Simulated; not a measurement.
Cu (charge +4): single-point calculation

Cu (1 atom in the cell, total charge +4), computed with DFT, LDA, plane waves, PAW, spin-polarised.

The structure derives from a Materials Project entry. Some settings of this run were made unusual or wrong on purpose.

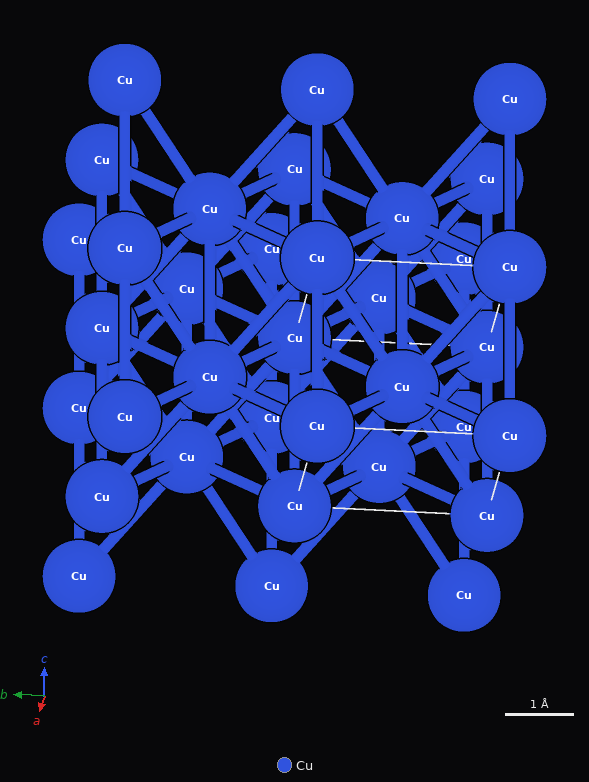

The structure as given in the input (ball-and-stick view of the cell 2 times as large as that of the calculation, set on its symmetry axes, repeated 2 × 2 × 2, seen at an oblique angle).

**The input**
```yaml
crystal:
  lattice:
    - [-1.44279332, 1.44279332, 1.37608145]
    - [1.44279332, -1.44279332, 1.37608145]
    - [1.44279332, 1.44279332, -1.37608145]
  atoms:
    - { symbol: Cu, position: [0.0, 0.0, 0.0] }
magnetization:
  spin_polarized: true
  initial_magnetization: 0.0
  spin_locking: { lock_magnetization: hard }
kpoints:
  mp_grid: { grid: [14, 14, 14] }
scf:
  occupations: { method: fermi_dirac, width: 0.05 }
  lower_state_search: "off"
  max_iter: 75
hamiltonian:
  xc: lda
  pseudopotentials: { kind: paw }
output:
  forces: true
  stress: true
  eigenvalues: true
total_charge: 4
```

Launch command:
```bash
dft run input.yaml --threads 1 --pin off --max-ram 3072MiB --backend cpu --events-out ev --progress --plain --runs-dir out
```

**Output**
```
Warning: output.stress: scf.convergence.dr2_threshold = 1e-7 eV (the SCF's general default) is looser than the 1e-10 eV advised for a printed stress (1e-10 eV for each atom of the cell: 1). What an SCF threshold leaves in a stress goes as its square root, and in the free energy as the threshold itself, and one threshold admits the most on a small cell: of the crystals measured, under no hybrid functional and no lock of the moments, on runs that ended without the residual-converged pass, on stresses that held no estimate of that error, the worst erred by over 100 MPa in a component at 1e-7 eV an atom and by under 5 at 1e-10. Set scf.convergence.dr2_threshold to 1e-10 eV or tighter. The threshold is an SCF's pass mark: one that does not reach it within its budget of iterations ends unconverged, or closes short of it on a stop that the run arms, and scf.convergence.dr2_threshold's page says what that costs each kind of run
Engine: dft, aarch64-unknown-linux-gnu
Pseudopotentials: kind: paw
Pseudopotential: Cu, paw, valence charge 19, recommended cutoff 420 eV (normal), Cu.paw
Functional definition: SPW92
  exchange = slater_x
  correlation = pw_c
Crystal: 1 atoms, lattice volume = 11.458 Å³
Basis set: ecut = 420 eV, 225 PW (Γ)
Bands: 12, of which v1, the nominal top of the filled ones, is band 8 counted from 1 (7 counted from 0)
Symmetry: 16 space group operations
Space group: I4/mmm (ITA 139), of the structure as read, at distance tolerance 2.3e-5 Å
k-points: 244 of 2744
Non-local potential: Cu, projectors of the file, l = 0: 3, l = 1: 2, l = 2: 3, l = 3: 1
PAW form: soft (Blöchl's): semilocal exchange-correlation on the pseudo side does not see the compensation charge
PAW frozen core: Cu, regenerated for the run's functional, and the local potential with it (the file was generated under x = pbe(κ = 0.804, μ = 0.2195149727645171), c = pbe(β = 0.06672455060314922))
PAW one-centre angular grid: Cu, 590 points (default); XC on 64 Gauss nodes
Initial density: superposition of atomic densities (chi_scale 0.1, normalization cell)
Initial wavefunctions: pseudopotential atomic-orbital guess
Functional: x = slater, c = lda
SCF iter   1: F=—  HF=-6605.492693 eV  |F-HF|=—  |Δ(HF+E_count)|=         —  Δρ=4.64e-1 (↑4.64e-1 ↓4.64e-1)  dr2=4.82e1  dr2_m=0.00e0  M=0.000 μB ∫|m|=0.000 μB  β_m=0.30  ethr=3.10e-3  ⟨swp⟩=5.6  Hψ=19388  notcnv=0
preconditioner: auto → none  [metal: Δε(μ)=0.000 eV  Ē_g=39.334 eV  σ=0.050 eV  W_gap=0.00  n_scr=0 (ndim 8)  ℏωp=29.0 eV  f_vac=0.000  D(μ)=35.50/eV (n_scr^D=1808)]
SCF iter   2: F=—  HF=-6596.245435 eV  |F-HF|=—  |Δ(HF+E_count)|=    9.25e0  Δρ=2.90e-1 (↑2.90e-1 ↓2.90e-1)  dr2=1.93e1  dr2_m=0.00e0  M=0.000 μB ∫|m|=0.000 μB  β_m=0.54  ethr=3.10e-3  ⟨swp⟩=4.0  Hψ=9105  notcnv=0
SCF iter   3: F=—  HF=-6609.808423 eV  |F-HF|=—  |Δ(HF+E_count)|=    1.36e1  Δρ=2.10e-1 (↑2.10e-1 ↓2.10e-1)  dr2=4.76e0  dr2_m=0.00e0  M=0.000 μB ∫|m|=0.000 μB  β_m=0.41  ethr=3.10e-3  ⟨swp⟩=4.5  Hψ=8845  notcnv=0
SCF iter   4: F=—  HF=-6605.852353 eV  |F-HF|=—  |Δ(HF+E_count)|=    3.96e0  Δρ=1.54e-1 (↑1.54e-1 ↓1.54e-1)  dr2=2.59e0  dr2_m=0.00e0  M=0.000 μB ∫|m|=0.000 μB  β_m=0.21  ethr=3.10e-3  ⟨swp⟩=3.5  Hψ=7673  notcnv=0
SCF iter   5: F=—  HF=-6606.998531 eV  |F-HF|=—  |Δ(HF+E_count)|=    1.15e0  Δρ=1.59e-1 (↑1.59e-1 ↓1.59e-1)  dr2=2.80e0  dr2_m=0.00e0  M=0.000 μB ∫|m|=0.000 μB  β_m=0.41  ethr=3.10e-3  ⟨swp⟩=3.8  Hψ=7512  notcnv=0
SCF iter   6: F=—  HF=-6608.865359 eV  |F-HF|=—  |Δ(HF+E_count)|=    1.87e0  Δρ=1.80e-1 (↑1.80e-1 ↓1.80e-1)  dr2=3.61e0  dr2_m=0.00e0  M=0.000 μB ∫|m|=0.000 μB  β_m=0.70  ethr=3.10e-3  ⟨swp⟩=2.1  Hψ=6589  notcnv=0
SCF iter   7: F=—  HF=-6605.879476 eV  |F-HF|=—  |Δ(HF+E_count)|=    2.99e0  Δρ=1.17e-1 (↑1.17e-1 ↓1.17e-1)  dr2=1.53e0  dr2_m=0.00e0  M=0.000 μB ∫|m|=0.000 μB  β_m=0.85  ethr=3.10e-3  ⟨swp⟩=3.1  Hψ=5613  notcnv=0
SCF iter   8: F=—  HF=-6604.836542 eV  |F-HF|=—  |Δ(HF+E_count)|=    1.04e0  Δρ=2.05e-2 (↑2.05e-2 ↓2.05e-2)  dr2=3.04e-2  dr2_m=0.00e0  M=0.000 μB ∫|m|=0.000 μB  β_m=0.93  ethr=3.10e-3  ⟨swp⟩=2.1  Hψ=5466  notcnv=0
SCF iter   9: F=—  HF=-6605.500963 eV  |F-HF|=—  |Δ(HF+E_count)|=   6.64e-1  Δρ=1.26e-1 (↑1.26e-1 ↓1.26e-1)  dr2=1.77e0  dr2_m=0.00e0  M=0.000 μB ∫|m|=0.000 μB  β_m=0.93  ethr=2.02e-4  ⟨swp⟩=3.5  Hψ=6506  notcnv=0
SCF iter  10: F=—  HF=-6604.875626 eV  |F-HF|=—  |Δ(HF+E_count)|=   6.25e-1  Δρ=4.68e-2 (↑4.68e-2 ↓4.68e-2)  dr2=2.32e-1  dr2_m=0.00e0  M=0.000 μB ∫|m|=0.000 μB  β_m=0.76  ethr=2.02e-4  ⟨swp⟩=3.7  Hψ=7262  notcnv=0
SCF iter  11: F=—  HF=-6604.836034 eV  |F-HF|=—  |Δ(HF+E_count)|=   3.96e-2  Δρ=3.23e-2 (↑3.23e-2 ↓3.23e-2)  dr2=1.11e-1  dr2_m=0.00e0  M=0.000 μB ∫|m|=0.000 μB  β_m=0.88  ethr=2.02e-4  ⟨swp⟩=1.1  Hψ=3529  notcnv=0
SCF iter  12: F=—  HF=-6604.804845 eV  |F-HF|=—  |Δ(HF+E_count)|=   3.12e-2  Δρ=8.93e-3 (↑8.93e-3 ↓8.93e-3)  dr2=8.23e-3  dr2_m=0.00e0  M=0.000 μB ∫|m|=0.000 μB  β_m=0.94  ethr=2.02e-4  ⟨swp⟩=2.1  Hψ=3566  notcnv=0
SCF iter  13: F=—  HF=-6604.805637 eV  |F-HF|=—  |Δ(HF+E_count)|=   7.92e-4  Δρ=9.85e-3 (↑9.85e-3 ↓9.85e-3)  dr2=1.10e-2  dr2_m=0.00e0  M=0.000 μB ∫|m|=0.000 μB  β_m=0.97  ethr=5.49e-5  ⟨swp⟩=1.1  Hψ=2985  notcnv=0
SCF iter  14: F=—  HF=-6604.803104 eV  |F-HF|=—  |Δ(HF+E_count)|=   2.53e-3  Δρ=2.21e-3 (↑2.21e-3 ↓2.21e-3)  dr2=5.39e-4  dr2_m=0.00e0  M=0.000 μB ∫|m|=0.000 μB  β_m=0.72  ethr=5.49e-5  ⟨swp⟩=1.0  Hψ=2997  notcnv=0
SCF iter  15: F=—  HF=-6604.803407 eV  |F-HF|=—  |Δ(HF+E_count)|=   3.03e-4  Δρ=5.79e-3 (↑5.79e-3 ↓5.79e-3)  dr2=3.57e-3  dr2_m=0.00e0  M=0.000 μB ∫|m|=0.000 μB  β_m=0.72  ethr=3.59e-6  ⟨swp⟩=2.1  Hψ=4273  notcnv=0
SCF iter  16: F=—  HF=-6604.802772 eV  |F-HF|=—  |Δ(HF+E_count)|=   6.35e-4  Δρ=2.35e-3 (↑2.35e-3 ↓2.35e-3)  dr2=5.89e-4  dr2_m=0.00e0  M=0.000 μB ∫|m|=0.000 μB  β_m=0.86  ethr=3.59e-6  ⟨swp⟩=1.0  Hψ=3048  notcnv=0
SCF iter  17: F=—  HF=-6604.802654 eV  |F-HF|=—  |Δ(HF+E_count)|=   1.18e-4  Δρ=5.81e-4 (↑5.81e-4 ↓5.81e-4)  dr2=3.59e-5  dr2_m=0.00e0  M=0.000 μB ∫|m|=0.000 μB  β_m=0.93  ethr=3.59e-6  ⟨swp⟩=1.0  Hψ=2969  notcnv=0
SCF iter  18: F=—  HF=-6604.802654 eV  |F-HF|=—  |Δ(HF+E_count)|=   4.77e-7  Δρ=4.39e-5 (↑4.39e-5 ↓4.39e-5)  dr2=2.00e-7  dr2_m=0.00e0  M=0.000 μB ∫|m|=0.000 μB  β_m=0.97  ethr=2.39e-7  ⟨swp⟩=1.0  Hψ=2945  notcnv=0
SCF iter  19: F=-6604.802654 eV  HF=-6604.802654 eV  |F-HF|=8.51e-9  |Δ(HF+E_count)|=   5.08e-8  Δρ=5.48e-6 (↑5.48e-6 ↓5.48e-6)  dr2=3.16e-9  dr2_m=0.00e0  M=0.000 μB ∫|m|=0.000 μB  ethr=6.67e-10  ⟨swp⟩=4.0  Hψ=11670  notcnv=0
SCF 1 converged in 19 iterations: F = -6604.802654 eV  dr2 = 3.16e-9
  greatest PAW one-centre occupation: 1.000 electrons in one spin orbital (limit 2), on the Cu atom at site 0 (counted from 0), in its partial waves of l = 0
```

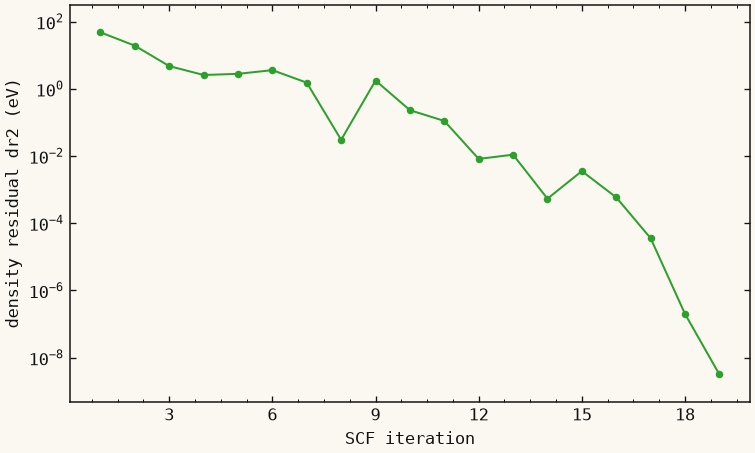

Convergence of the self-consistent field: density residual dr2 against the SCF iteration. The residual falls unevenly and jumps up by a factor of two or more 2 times on the way down.

```
SCF converged after 19 iterations
Stability checked in part: among states of this total moment the steps that led to this state did not find it unstable. No probe was made; neither looks for a lower state of another moment (fixed_total_moment; see scf.lower_state_search)
Magnetization: 0.0000 μB (7.5000 up, 7.5000 down)
Absolute magnetization: 0.0000 μB (∫|ρ↑−ρ↓|)
Spin contamination: 0.0000 ħ² per cell (⟨S²⟩ above its minimum at these occupations)
Per-site moments (μB) at R_I (Å): [(0.0, 1.0151947054565984)]
Free energy (F): -6604.802654 eV
Harris-Foulkes:  -6604.802654 eV  (|F-HF|=8.51e-9)
Internal energy: -6604.676466 eV  (E = F + TS)
E sigma→0 (E₀):  -6604.739560 eV
Entropy (-TS):   -0.126188 eV (-126.188 meV/atom)
Fermi energy:    5.783440 (↑ 5.783440, ↓ 5.783440) eV
--- Per-component energies (eV) ---
  E_band       = -553.751619
  E_kinetic    = 234.791280
  E_local      = -3730.364806  (includes V_loc(G=0)·N_el)
  E_nonlocal   = 248.177344
  E_hartree    = 1515.293186
  E_xc         = -57.865216
  E_vxc        = -74.724304  (∫ρ·V_xc dr)
  E_paw        = -1485.223456  (= ΣΔE_a)
  E_vpaw       = -262.218238  (= ΣTr[D̂ρ^β])
  E_aug_tail   = 0.000192  (compensation charges beyond the density's cutoff)
  E_ewald      = -3329.934651
  E_core_change = 0.449660  (= ΣΔE_core)
  E_smearing   = -0.126188  (= −TS)
  E_closure    = -0.000000  (closes the sum)
  E_deformation_potential = 93.532764  (in the stress; not in F)
  Σ components = -6604.802654   (vs F -6604.802654, Δ=0.00e0)
--- Forces (eV/Å), atoms counted from 1 ---
  atom   1  Cu     0.00000000     0.00000000     0.00000000
  max |Σ_I F_I| component: 1.36e-31 eV/Å
--- Stress (GPa, compression-positive) ---
       80.572558       0.000000       0.000000
        0.000000      80.572558       0.000000
        0.000000       0.000000      86.106890
  P = ⅓ Tr σ = 82.4173 GPa (824.173 kbar)
--- Band table (eV; the first three rows and the last of 488) ---
  k-point 0 ↑: bands = ["-106.0312", "-63.2988", "-63.2978", "-63.2978", "5.2539", "5.3258", "5.3258", "5.7739", "5.8544", "12.1186", "46.4806", "46.4806"]
  k-point 1 ↑: bands = ["-106.0305", "-63.3010", "-63.2999", "-63.2976", "5.2658", "5.3166", "5.3642", "5.7627", "5.8520", "12.3169", "43.4840", "45.9958"]
  k-point 2 ↑: bands = ["-106.0292", "-63.3103", "-63.3032", "-63.2973", "5.2876", "5.2907", "5.4626", "5.7337", "5.8442", "12.9159", "39.4049", "43.9245"]
  k-point 243 ↓: bands = ["-106.0124", "-63.3518", "-63.3518", "-63.3465", "5.0764", "5.1096", "6.0018", "6.0018", "6.0283", "28.8636", "28.8636", "30.6092"]
```

**What the run reported**

```json
{"quantity": "outcome", "value": "converged"}
{"quantity": "space group (tolerance 0.01 Å)", "value": "I4/mmm (139)"}
{"quantity": "electrons treated", "value": "15"}
{"quantity": "free energy", "value": "−6604.8027 eV"}
{"quantity": "Fermi energy", "value": "5.783 eV"}
{"quantity": "net moment of the cell", "value": "0.00 μB"}
{"quantity": "integrated absolute moment", "value": "0.00 μB"}
{"quantity": "pressure", "value": "82.42 GPa"}
{"quantity": "largest force (length of the vector)", "value": "under 0.001 eV/Å"}
{"quantity": "hardware", "value": "1 thread of Arm Neoverse V2, 24 GiB of memory available, shared host"}
{"quantity": "wall time", "value": "3.9 s"}
{"quantity": "peak memory", "value": "0.29 GiB"}
```

**What went wrong**

This input holds a deliberate fault: a charge that the system can't hold (`total_charge`). The cell cannot bind or give up so many electrons; the background charge dominates. The program still converged, but the numbers can't be taken as results for the intended system. The program warns: the SCF threshold is looser than advised for the printed stress.
